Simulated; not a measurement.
# Hf_Al in AlN (P6_3mc), charge +1

Wanted: the geometry of Hf_Al at charge +1 in AlN (P6_3mc), and the states that it brings. We take a cell of 72 host atoms with 1 Al taken out and 1 Hf put in.

Method: plane-wave PAW DFT, r2SCAN; relaxation and single points of a defect supercell at fixed charge in a uniform background.

### Step 1. The structure

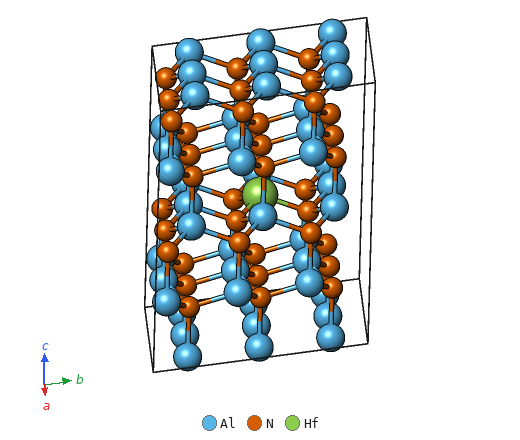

The starting structure, seen slightly off an axis (aluminium blue, nitrogen orange, hafnium green). Some periodic images of atoms are drawn too.

The cell holds 72 atoms: 35 Al, 36 N and 1 Hf. Its edges and angles: a = 9.320 Å, b = 9.320 Å, c = 9.956 Å, α = 90.0°, β = 90.0°, γ = 120.0°. It derives from AlN (space group P6_3mc). Nearest the centre at fractional (0.444, 0.556, 0.500): Hf34 at 0.00 Å, N11 at 1.89 Å, N43 at 1.89 Å, N35 at 1.89 Å, N40 at 1.90 Å, Al9 at 3.07 Å, Al13 at 3.07 Å, Al41 at 3.07 Å. The cell carries charge +1.

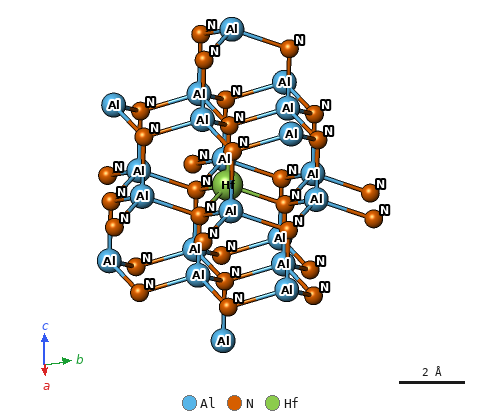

The atoms within 5 Å of the centre.

Coordinates:

```xyz
72
Lattice="9.3196 0.0000 0.0000 -4.6598 8.0710 0.0000 0.0000 0.0000 9.9565" Properties=species:S:1:pos:R:3 pbc="T T T"
Al    1.5533    0.8968    2.4852
Al    0.0000    1.7936    4.9743
N     1.5533    0.8968    4.3848
N     0.0000    1.7936    1.8957
Al    1.5533    0.8968    7.4634
Al    0.0000    1.7936    9.9525
N     1.5533    0.8968    9.3631
N     0.0000    1.7936    6.8739
Al    0.0000    3.5871    2.4852
Al   -1.5533    4.4839    4.9743
N     0.0000    3.5871    4.3848
N    -1.5533    4.4839    1.8957
Al    0.0000    3.5871    7.4634
Al   -1.5533    4.4839    9.9525
N     0.0000    3.5871    9.3631
N    -1.5533    4.4839    6.8739
Al   -1.5533    6.2774    2.4852
Al   -3.1065    7.1742    4.9743
N    -1.5533    6.2774    4.3848
N    -3.1065    7.1742    1.8957
Al   -1.5533    6.2774    7.4634
Al   -3.1065    7.1742    9.9525
N    -1.5533    6.2774    9.3631
N    -3.1065    7.1742    6.8739
Al    4.6598    0.8968    2.4852
Al    3.1065    1.7936    4.9743
N     4.6598    0.8968    4.3848
N     3.1065    1.7936    1.8957
Al    4.6598    0.8968    7.4634
Al    3.1065    1.7936    9.9525
N     4.6598    0.8968    9.3631
N     3.1065    1.7936    6.8739
Al    3.1065    3.5871    2.4852
Hf    1.5533    4.4839    4.9743
N     3.1065    3.5871    4.3848
N     1.5533    4.4839    1.8957
Al    3.1065    3.5871    7.4634
Al    1.5533    4.4839    9.9525
N     3.1065    3.5871    9.3631
N     1.5533    4.4839    6.8739
Al    1.5533    6.2774    2.4852
Al    0.0000    7.1742    4.9743
N     1.5533    6.2774    4.3848
N     0.0000    7.1742    1.8957
Al    1.5533    6.2774    7.4634
Al    0.0000    7.1742    9.9525
N     1.5533    6.2774    9.3631
N     0.0000    7.1742    6.8739
Al    7.7663    0.8968    2.4852
Al    6.2130    1.7936    4.9743
N     7.7663    0.8968    4.3848
N     6.2130    1.7936    1.8957
Al    7.7663    0.8968    7.4634
Al    6.2130    1.7936    9.9525
N     7.7663    0.8968    9.3631
N     6.2130    1.7936    6.8739
Al    6.2130    3.5871    2.4852
Al    4.6598    4.4839    4.9743
N     6.2130    3.5871    4.3848
N     4.6598    4.4839    1.8957
Al    6.2130    3.5871    7.4634
Al    4.6598    4.4839    9.9525
N     6.2130    3.5871    9.3631
N     4.6598    4.4839    6.8739
Al    4.6598    6.2774    2.4852
Al    3.1065    7.1742    4.9743
N     4.6598    6.2774    4.3848
N     3.1065    7.1742    1.8957
Al    4.6598    6.2774    7.4634
Al    3.1065    7.1742    9.9525
N     4.6598    6.2774    9.3631
N     3.1065    7.1742    6.8739
```

The host's dielectric constants go in as inputs: (4.49, 4.49, 4.72) for the electrons alone, (8.15, 8.15, 9.65) with the ions, computed on the host (DFPT, PBEsol, on the r2SCAN cell), and a cell off the functional's own equilibrium shifts the ionic part.

The cell's shortest repeat is 9.3 Å.

### Step 2. Relaxation, r2SCAN

Each atom starts 0.05 Å or so off its site in a random direction: a symmetric start keeps its symmetry, and would miss off-centre moves and Jahn–Teller distortions. Forces are taken at one point at (¼, ¼, ¼). The cell holds 1 electron fewer than the neutral one, with a uniform background that keeps it neutral on the whole.

The input, qp1.relax/input.yaml:

```yaml
crystal:
  lattice:
    - [9.31956554, 9.0e-08, 0.0]
    - [-4.65978284, 8.07098046, 0.0]
    - [0.0, 0.0, 9.95647772]
  atoms:
    - { symbol: Al, position: [0.22222222, 0.11111111, 0.24960167] }
    - { symbol: Al, position: [0.11111111, 0.22222222, 0.49960167] }
    - { symbol: "N", position: [0.22222222, 0.11111111, 0.44039833] }
    - { symbol: "N", position: [0.11111111, 0.22222222, 0.19039833] }
    - { symbol: Al, position: [0.22222222, 0.11111111, 0.74960167] }
    - { symbol: Al, position: [0.11111111, 0.22222222, 0.99960167] }
    - { symbol: "N", position: [0.22222222, 0.11111111, 0.94039833] }
    - { symbol: "N", position: [0.11111111, 0.22222222, 0.69039833] }
    - { symbol: Al, position: [0.22222222, 0.44444444, 0.24960167] }
    - { symbol: Al, position: [0.11111111, 0.55555556, 0.49960167] }
    - { symbol: "N", position: [0.22222222, 0.44444444, 0.44039833] }
    - { symbol: "N", position: [0.11111111, 0.55555556, 0.19039833] }
    - { symbol: Al, position: [0.22222222, 0.44444444, 0.74960167] }
    - { symbol: Al, position: [0.11111111, 0.55555556, 0.99960167] }
    - { symbol: "N", position: [0.22222222, 0.44444444, 0.94039833] }
    - { symbol: "N", position: [0.11111111, 0.55555556, 0.69039833] }
    - { symbol: Al, position: [0.22222222, 0.77777778, 0.24960167] }
    - { symbol: Al, position: [0.11111111, 0.88888889, 0.49960167] }
    - { symbol: "N", position: [0.22222222, 0.77777778, 0.44039833] }
    - { symbol: "N", position: [0.11111111, 0.88888889, 0.19039833] }
    - { symbol: Al, position: [0.22222222, 0.77777778, 0.74960167] }
    - { symbol: Al, position: [0.11111111, 0.88888889, 0.99960167] }
    - { symbol: "N", position: [0.22222222, 0.77777778, 0.94039833] }
    - { symbol: "N", position: [0.11111111, 0.88888889, 0.69039833] }
    - { symbol: Al, position: [0.55555556, 0.11111111, 0.24960167] }
    - { symbol: Al, position: [0.44444444, 0.22222222, 0.49960167] }
    - { symbol: "N", position: [0.55555556, 0.11111111, 0.44039833] }
    - { symbol: "N", position: [0.44444444, 0.22222222, 0.19039833] }
    - { symbol: Al, position: [0.55555556, 0.11111111, 0.74960167] }
    - { symbol: Al, position: [0.44444444, 0.22222222, 0.99960167] }
    - { symbol: "N", position: [0.55555556, 0.11111111, 0.94039833] }
    - { symbol: "N", position: [0.44444444, 0.22222222, 0.69039833] }
    - { symbol: Al, position: [0.55555556, 0.44444444, 0.24960167] }
    - { symbol: Hf, position: [0.44444444, 0.55555556, 0.49960167] }
    - { symbol: "N", position: [0.55555556, 0.44444444, 0.44039833] }
    - { symbol: "N", position: [0.44444444, 0.55555556, 0.19039833] }
    - { symbol: Al, position: [0.55555556, 0.44444444, 0.74960167] }
    - { symbol: Al, position: [0.44444444, 0.55555556, 0.99960167] }
    - { symbol: "N", position: [0.55555556, 0.44444444, 0.94039833] }
    - { symbol: "N", position: [0.44444444, 0.55555556, 0.69039833] }
    - { symbol: Al, position: [0.55555556, 0.77777778, 0.24960167] }
    - { symbol: Al, position: [0.44444444, 0.88888889, 0.49960167] }
    - { symbol: "N", position: [0.55555556, 0.77777778, 0.44039833] }
    - { symbol: "N", position: [0.44444444, 0.88888889, 0.19039833] }
    - { symbol: Al, position: [0.55555556, 0.77777778, 0.74960167] }
    - { symbol: Al, position: [0.44444444, 0.88888889, 0.99960167] }
    - { symbol: "N", position: [0.55555556, 0.77777778, 0.94039833] }
    - { symbol: "N", position: [0.44444444, 0.88888889, 0.69039833] }
    - { symbol: Al, position: [0.88888889, 0.11111111, 0.24960167] }
    - { symbol: Al, position: [0.77777778, 0.22222222, 0.49960167] }
    - { symbol: "N", position: [0.88888889, 0.11111111, 0.44039833] }
    - { symbol: "N", position: [0.77777778, 0.22222222, 0.19039833] }
    - { symbol: Al, position: [0.88888889, 0.11111111, 0.74960167] }
    - { symbol: Al, position: [0.77777778, 0.22222222, 0.99960167] }
    - { symbol: "N", position: [0.88888889, 0.11111111, 0.94039833] }
    - { symbol: "N", position: [0.77777778, 0.22222222, 0.69039833] }
    - { symbol: Al, position: [0.88888889, 0.44444444, 0.24960167] }
    - { symbol: Al, position: [0.77777778, 0.55555556, 0.49960167] }
    - { symbol: "N", position: [0.88888889, 0.44444444, 0.44039833] }
    - { symbol: "N", position: [0.77777778, 0.55555556, 0.19039833] }
    - { symbol: Al, position: [0.88888889, 0.44444444, 0.74960167] }
    - { symbol: Al, position: [0.77777778, 0.55555556, 0.99960167] }
    - { symbol: "N", position: [0.88888889, 0.44444444, 0.94039833] }
    - { symbol: "N", position: [0.77777778, 0.55555556, 0.69039833] }
    - { symbol: Al, position: [0.88888889, 0.77777778, 0.24960167] }
    - { symbol: Al, position: [0.77777778, 0.88888889, 0.49960167] }
    - { symbol: "N", position: [0.88888889, 0.77777778, 0.44039833] }
    - { symbol: "N", position: [0.77777778, 0.88888889, 0.19039833] }
    - { symbol: Al, position: [0.88888889, 0.77777778, 0.74960167] }
    - { symbol: Al, position: [0.77777778, 0.88888889, 0.99960167] }
    - { symbol: "N", position: [0.88888889, 0.77777778, 0.94039833] }
    - { symbol: "N", position: [0.77777778, 0.88888889, 0.69039833] }
  host:
    repeats: [3, 3, 2]
    atoms:
      - { symbol: Al, position: [0.66666667, 0.33333333, 0.49920333] }
      - { symbol: Al, position: [0.33333333, 0.66666667, 0.99920333] }
      - { symbol: "N", position: [0.66666667, 0.33333333, 0.88079667] }
      - { symbol: "N", position: [0.33333333, 0.66666667, 0.38079667] }
total_charge: 1
basis:
  ecutwfc: 500
  xc_grid: 2
hamiltonian:
  xc: r2scan
  pseudopotentials: { kind: paw, paw: { folder: soft_1 } }
kpoints:
  mp_grid: { grid: [1, 1, 1], shift: [0.25, 0.25, 0.25] }
scf:
  occupations: { method: fixed }
  max_iter: 80
output:
  forces: true
  charged_corrections:
    epsilon: [4.49, 4.49, 4.72]
    static_epsilon: [8.15, 8.15, 9.65]
    defect_position: [0.444444, 0.555556, 0.499602]
relax:
  f_tol: 0.02
  max_steps: 80
  random_displacement: { amplitude: 0.05, seed: 5719 }
checkpoint:
  write: "../qp1.relax.run"
  compress: false
  write_wavefunctions: true
  write_every: 100000
```

Command:

```sh
$ dft run input.yaml --threads 4 --pin off --max-ram 7536MiB --backend cpu --events-out ev --progress --plain --runs-dir out
```

Numbers of over 12 decimals in the logs are rounded to 6 here.

Output:

```text
[... repeated set-up lines and file paths are left out, and long positions are rounded to six places ...]
Engine: dft, aarch64-unknown-linux-gnu
Pseudopotentials: kind: paw
Pseudopotential: Al, paw, valence charge 3, recommended cutoff 500 eV (meta_gga), soft_1/Al.paw
Pseudopotential: N, paw, valence charge 5, recommended cutoff 500 eV (meta_gga), soft_1/N.paw
Pseudopotential: Hf, paw, valence charge 26, recommended cutoff 500 eV (meta_gga), soft_1/Hf.paw
Functional definition: r2SCAN
  parameter k0 = 0.174
  parameter k1 = 0.065
  parameter a1 = 4.9479
  exchange = r2scan_x(k0 = k0, k1 = k1, a1 = a1)
  correlation = r2scan_c
Crystal: 72 atoms, lattice volume = 748.907 Å³
Basis set: ecut = 500 eV, 18913 PW (Γ), exchange–correlation on 144×144×150 points (8 copies of the dense FFT grid, shifted against one another)
Bands: 227, of which v1, the nominal top of the filled ones, is band 155 counted from 1 (154 counted from 0)
Symmetry: 1 space group operations
k-points: 1
Non-local potential: Al, projectors of the file, l = 0: 2, l = 1: 2, l = 2: 1
Non-local potential: N, projectors of the file, l = 0: 2, l = 1: 2, l = 2: 1
Non-local potential: Hf, projectors of the file, l = 0: 3, l = 1: 2, l = 2: 2, l = 3: 3
PAW form: soft (Blöchl's): semilocal exchange-correlation on the pseudo side does not see the compensation charge
PAW frozen core: Al, regenerated for the run's functional (the file was generated under x = pbe(κ = 0.804, μ = 0.219515), c = pbe(β = 0.066725))
PAW frozen core: N, regenerated for the run's functional (the file was generated under x = pbe(κ = 0.804, μ = 0.219515), c = pbe(β = 0.066725))
PAW frozen core: Hf, regenerated for the run's functional (the file was generated under x = pbe(κ = 0.804, μ = 0.219515), c = pbe(β = 0.066725))
PAW one-centre angular grid: Al, 302 points (default); XC on 160 Gauss nodes
PAW one-centre angular grid: N, 302 points (default); XC on 160 Gauss nodes
PAW one-centre angular grid: Hf, 974 points (default); XC on 224 Gauss nodes
Initial density: superposition of atomic densities (chi_scale 0.1, normalization cell, long waves kept (reshape's long-wave potential 0.60 eV rms))
Initial wavefunctions: pseudopotential atomic-orbital guess
Functional: x = r2scan, c = r2scan; τ floored in thin density (d = 2e-4 eV/Å³)
SCF iter   1: F=—  HF=-48678.207614 eV  |F-HF|=—  |Δ(HF+E_count)|=         —  Δρ=1.41e-1  dr2=2.16e2  dr2_τ=2.05e1  ethr=3.10e-3  ⟨swp⟩=4.0  Hψ=760  notcnv=0  defer=70
preconditioner: auto → Resta (q_TF=auto, 2.355 Å⁻¹)  ε∞=3.4  [insulator: Δε(μ)=0.449 eV  Ē_g=14.740 eV  n_scr=162 (ndim 8)  ℏωp=23.0 eV  f_vac=0.000  ε∞_Penn≈3.4]
SCF iter   2: F=—  HF=-48623.372574 eV  |F-HF|=—  |Δ(HF+E_count)|=    5.48e1  Δρ=4.95e-2  dr2=1.76e1  dr2_τ=4.04e0  ethr=3.10e-3  ⟨swp⟩=4.0  Hψ=520  notcnv=0  defer=69
SCF iter   3: F=—  HF=-48625.342809 eV  |F-HF|=—  |Δ(HF+E_count)|=    1.97e0  Δρ=2.63e-2  dr2=3.76e0  dr2_τ=3.80e-1  ethr=3.10e-3  ⟨swp⟩=5.0  Hψ=430  notcnv=0  defer=67
SCF iter   4: F=—  HF=-48625.230762 eV  |F-HF|=—  |Δ(HF+E_count)|=   1.12e-1  Δρ=1.17e-2  dr2=7.13e-1  dr2_τ=7.64e-2  ethr=1.21e-3  ⟨swp⟩=3.0  Hψ=399  notcnv=0  defer=70
SCF iter   5: F=—  HF=-48625.257659 eV  |F-HF|=—  |Δ(HF+E_count)|=   2.69e-2  Δρ=2.54e-3  dr2=3.38e-2  dr2_τ=9.64e-3  ethr=2.30e-4  ⟨swp⟩=2.0  Hψ=280  notcnv=0  defer=70
SCF iter   6: F=—  HF=-48625.248617 eV  |F-HF|=—  |Δ(HF+E_count)|=   9.04e-3  Δρ=1.03e-3  dr2=5.78e-3  dr2_τ=1.41e-3  ethr=1.09e-5  ⟨swp⟩=3.0  Hψ=322  notcnv=0  defer=70
SCF iter   7: F=—  HF=-48625.247409 eV  |F-HF|=—  |Δ(HF+E_count)|=   1.21e-3  Δρ=2.73e-4  dr2=4.67e-4  dr2_τ=3.72e-5  ethr=1.87e-6  ⟨swp⟩=2.0  Hψ=384  notcnv=0  defer=70
SCF iter   8: F=—  HF=-48625.247777 eV  |F-HF|=—  |Δ(HF+E_count)|=   3.68e-4  Δρ=9.37e-5  dr2=6.00e-5  dr2_τ=8.68e-6  ethr=1.51e-7  ⟨swp⟩=2.0  Hψ=316  notcnv=0  defer=70
SCF iter   9: F=—  HF=-48625.247769 eV  |F-HF|=—  |Δ(HF+E_count)|=   8.41e-6  Δρ=4.13e-5  dr2=1.29e-5  dr2_τ=2.46e-6  ethr=3.23e-9  ⟨swp⟩=4.0  Hψ=656  notcnv=0
SCF iter  10: F=-48625.247766 eV  HF=-48625.247767 eV  |F-HF|=3.89e-7  |Δ(HF+E_count)|=   2.19e-6  Δρ=9.66e-6  dr2=6.81e-7  dr2_τ=1.53e-7  ethr=3.23e-9  ⟨swp⟩=3.0  Hψ=537  notcnv=0
SCF 1 converged in 10 iterations: F = -48625.247766 eV  dr2 = 6.81e-7
  greatest PAW one-centre occupation: 0.998 electrons in one spin orbital (limit 2), on the Hf atom at site 33 (counted from 0), in its partial waves of l = 3
relax step   1: F+E_penalty+E_count = -48625.24776647 eV  Δ(F+E_penalty+E_count) = +0.000e0 eV  max|allowed force component| = 4.854e0 eV/Å  Δτ_max = 0.0000 Å  (10 SCF iters, dr2 threshold 1.00e-5 eV, accepted)
[...]
relax step   2: F+E_penalty+E_count = -48628.14928275 eV  Δ(F+E_penalty+E_count) = -2.902e0 eV  max|allowed force component| = 1.010e0 eV/Å  Δτ_max = 0.1378 Å  (6 SCF iters, dr2 threshold 1.00e-4 eV, accepted)
relax step   3: F+E_penalty+E_count = -48628.85975656 eV  Δ(F+E_penalty+E_count) = -7.105e-1 eV  max|allowed force component| = 8.748e-2 eV/Å  Δτ_max = 0.0480 Å  (6 SCF iters, dr2 threshold 6.37e-5 eV, accepted)
relax step   4: F+E_penalty+E_count = -48628.85414711 eV  Δ(F+E_penalty+E_count) = +5.609e-3 eV  max|allowed force component| = 2.130e-1 eV/Å  Δτ_max = 0.0171 Å  (7 SCF iters, dr2 threshold 4.78e-7 eV, rejected (line search))
[...]
relax step   5: F+E_penalty+E_count = -48628.86247575 eV  Δ(F+E_penalty+E_count) = -2.719e-3 eV  max|allowed force component| = 1.582e-2 eV/Å  Δτ_max = 0.0084 Å  (7 SCF iters, accepted)
NSCF: frozen V_eff on 1 k-points
the band table was solved once a step of the walk had ended and its energy, with any forces and stress, was formed, with the checks that follow a solve (1235 applications of the Hamiltonian). They found nothing against the state; [...]
iter 1 solved again at ethr=1.19e-11 eV; its pass at ethr=3.10e-3 eV (dr2=3.68e-8 eV) is discarded
SCF iter   1: F=—  HF=-48628.862476 eV  |F-HF|=—  |Δ(HF+E_count)|=         —  Δρ=3.01e-6  dr2=3.68e-8  dr2_τ=5.83e-9  ethr=1.19e-11  ⟨swp⟩=2.0  Hψ=635  notcnv=0
SCF iter   2: F=-48628.862476 eV  HF=-48628.862476 eV  |F-HF|=1.11e-9  |Δ(HF+E_count)|=   3.25e-9  Δρ=1.48e-6  dr2=7.94e-9  dr2_τ=1.00e-9  ethr=1.19e-11  ⟨swp⟩=4.0  Hψ=548  notcnv=0
SCF 6 converged in 2 iterations: F = -48628.862476 eV  dr2 = 7.94e-9
NSCF: frozen V_eff on 1 k-points
the band table was solved once a step of the walk had ended and its energy, with any forces and stress, was formed, with the checks that follow a solve (802 applications of the Hamiltonian). They found nothing against the state; [...]
SCF converged after 2 iterations
Free energy (F): -48628.862476 eV
Harris-Foulkes:  -48628.862476 eV  (|F-HF|=1.11e-9)
Internal energy: -48628.862476 eV  (E = F + TS)
E sigma→0 (E₀):  -48628.862476 eV
Fermi energy:    7.057340 eV
--- Per-component energies (eV) ---
  E_band       = 238.906053
  E_kinetic    = 6062.048583
  E_local      = -18030.364098  (includes V_loc(G=0)·N_el)
  E_nonlocal   = 1619.392628
  E_hartree    = 7894.527543
  E_xc         = -3678.631136
  E_vxc        = -4486.101680  (∫ρ·V_xc dr)
  E_paw        = -29028.545433  (= ΣΔE_a)
  E_vpaw       = -953.684633  (= ΣTr[D̂ρ^β])
  E_aug_tail   = 0.000518  (compensation charges beyond the density's cutoff)
  E_vtau       = 238.562825  (kinetic-family band-sum trace: ∫τ·v_τ [+ j·A + Jᵃ·Aᵃ] dr)
  E_ewald      = -13464.444517
  E_core_change = -2.846562  (= ΣΔE_core)
  E_smearing   = -0.000000  (= −TS)
  E_closure    = 0.000000  (closes the sum)
  E_deformation_potential = 17.670943  (in the stress; not in F)
  Σ components = -48628.862476   (vs F -48628.862476, Δ=0.00e0)
--- Forces (eV/Å), atoms counted from 1 ---
  atom   1  Al     0.00685098     0.00702693    -0.00793170
  atom   2  Al     0.00180097     0.00445216    -0.00526867
  [... 6 atoms left out ...]
  atom   9  Al    -0.01321223    -0.00280572    -0.00784405
  [... 1 atom left out ...]
  atom  11  N     -0.00594807     0.00335832     0.00625463
  [... 1 atom left out ...]
  atom  13  Al     0.00485625     0.00498834    -0.00603315
  [... 20 atoms left out ...]
  atom  34  Hf     0.00538680     0.00234466    -0.01131056
  atom  35  N     -0.00345721    -0.00142105     0.01247637
  [... 1 atom left out ...]
  atom  37  Al    -0.00882481     0.00381854     0.00603985
  [... 2 atoms left out ...]
  atom  40  N      0.00211760    -0.00232075    -0.00788883
  atom  41  Al    -0.00349189     0.01294040    -0.00248225
  [... 1 atom left out ...]
  atom  43  N     -0.00311600     0.00757918     0.00902876
  [... 1 atom left out ...]
  atom  45  Al    -0.00570530    -0.01280418    -0.00450767
  [... 27 atoms left out ...]
  max |Σ_I F_I| component: 1.39e-2 eV/Å
--- Charged-cell corrections in eV (Makov–Payne, q = +1.000 e, ε = [8.150, 8.150, 9.650]) ---
  F (periodic)     = -48628.862476  (uncorrected; the corrections below are reported, never added to it)
  E_corr1          = +0.262777  (monopole, q²α_M/2ε̄L, of the cell on which ε is isotropic)
  F Makov-Payne    = -48628.599698  (F + E_corr1; no measured alignment; for a localised charge, not one spread in a band: unchecked)
  no potential alignment in this run, which stands beside a crystal: run the host's input off dft write-host-input, and read the two finished runs by dft place-levels (neither reads a slab, a wire or a sheet, whose cell leaves a vacuum)
--- Band table (eV) ---
  k-point 0: bands = ["-54.4821", "-22.7443", "-22.7398", "-22.7175", [... 219 left out ...] "18.1279", "18.1605", "18.1949", "18.3309"]
--- Relaxed structure (5 steps of the walk, 4 accepted, 0 SCFs on fresh bases) ---
  F+E_penalty+E_count = -48628.86247575 eV   max|allowed force component| = 1.582e-2 eV/Å
  atoms:
    - { symbol: Al, position: [0.221813, 0.110535, 0.249406] }
    - { symbol: Al, position: [0.105838, 0.217054, 0.500410] }
    [... 6 atoms left out ...]
    - { symbol: Al, position: [0.216537, 0.441618, 0.244282] }
    [... 1 atom left out ...]
    - { symbol: N, position: [0.205864, 0.436710, 0.435552] }
    [... 1 atom left out ...]
    - { symbol: Al, position: [0.217920, 0.442332, 0.755106] }
    [... 20 atoms left out ...]
    - { symbol: Hf, position: [0.444557, 0.555264, 0.495013] }
    - { symbol: N, position: [0.563558, 0.436283, 0.435460] }
    [... 1 atom left out ...]
    - { symbol: Al, position: [0.557570, 0.442239, 0.755149] }
    [... 2 atoms left out ...]
    - { symbol: N, position: [0.444611, 0.555378, 0.699841] }
    - { symbol: Al, position: [0.558090, 0.783260, 0.244247] }
    [... 1 atom left out ...]
    - { symbol: N, position: [0.563046, 0.793971, 0.435551] }
    [... 1 atom left out ...]
    - { symbol: Al, position: [0.557595, 0.782028, 0.755123] }
    [... 27 atoms left out ...]
```

Run time: 92 s. Hardware: 4 threads of Arm Neoverse V1, shared host; peak memory 1.7 GiB.

(Part 1 of 2 ends here.)

[Logs are printed without paths, hosts, clocks, repeated set-up lines and the standing remarks that a program may print on its own settings, such as how far it seeks lower states.]

[Hosts, paths, dates, database ids (printed as entryN), source tags and the programs' standing remarks are cut or masked in the printed files.]

[A defect's name tells the site on which it was built; relaxed atoms can leave that site.]

[For some hosts the program warned that the k-mesh of the response run may be too coarse for force constants and the static dielectric constant; such warnings are not shown here.]
